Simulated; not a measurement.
# From density of states to photoemission: TiS₂

TiS₂ (space group P3̄m1, No. 164), with a = 3.421 Å and c = 20.183 Å. An LDA calculation by the program (a plane-wave cutoff of 420 eV and 12 × 12 × 2 k-points); the density of states was taken on 18 × 18 × 4 k-points. Each shell's density of states is weighted with its atomic cross section and broadened (Gaussian of 0.45 eV, Lorentzian of 0.1 eV growing by 0.05 eV per eV of depth).

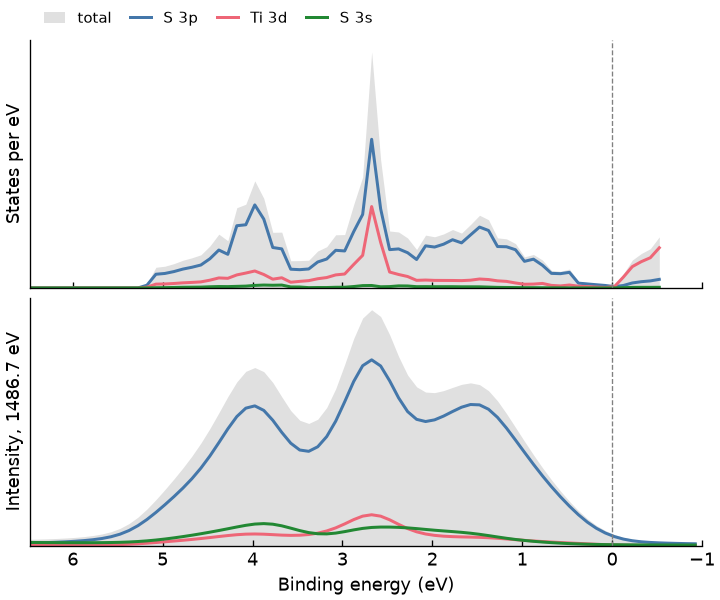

Of the filled states in the plot 21 % are Ti 3d, but they give 8 % of the intensity that these states yield at 1486.7 eV, since their cross section per electron is small. In the plot the spectrum peaks at 1.6 eV (S 3p, 86 %), 2.7 eV (S 3p, 78 %) and 4.0 eV (S 3p, 78 %). Another strong line lies outside the plot: S 3s at 11.9 eV.

The levels are Kohn–Sham ones, so measured peaks can lie elsewhere, and satellites and background are missing. By the usual oxidation states every shell is full or empty here, so LDA may have closed a gap that the real material has.

Run time: 19 s on 8 threads of Arm Neoverse N1, shared host (SCF, fields at the nuclei and DOS, LDA, TiS2, 9 atoms, k-mesh 12×12×2, cutoff 420 eV, dense mesh 18×18×4).
